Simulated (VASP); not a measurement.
# Ni₃Se₂: crystal structure

Ni₃Se₂ in the trigonal space group R32, with a = 5.943 Å and c = 7.128 Å. Cell and atoms were relaxed with PBEsol in VASP.

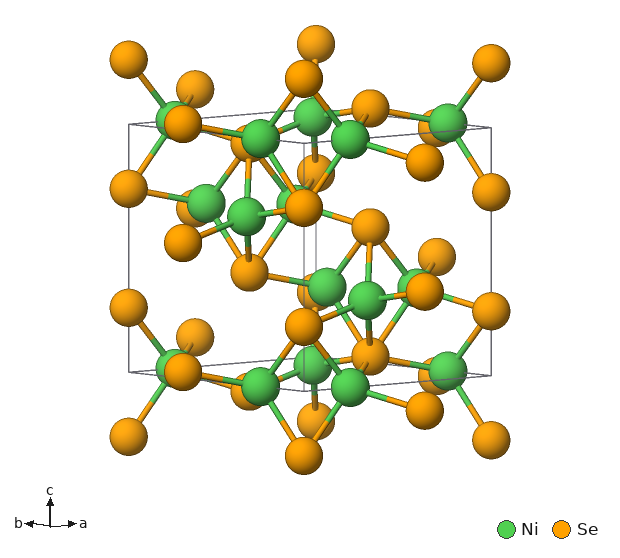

Thin lines mark the conventional cell. Atoms beyond the cell are drawn where they complete the neighbours of those inside.

Around each Ni lie four Se, 2.34–2.37 Å away. Each Se is bound to six Ni. The bonds link all atoms into one three-dimensional net.

With 3 formula units in a cell of 218.0 Å³ the density is 7.63 g/cm³.

Run time: 6 min on 8 MPI ranks of AMD EPYC 7R43 (Zen 3), shared host (VASP, cell relaxation, PBEsol, spin-polarised, Ni3Se2, 5 atoms, k-mesh 10×10×10, cutoff 520 eV).
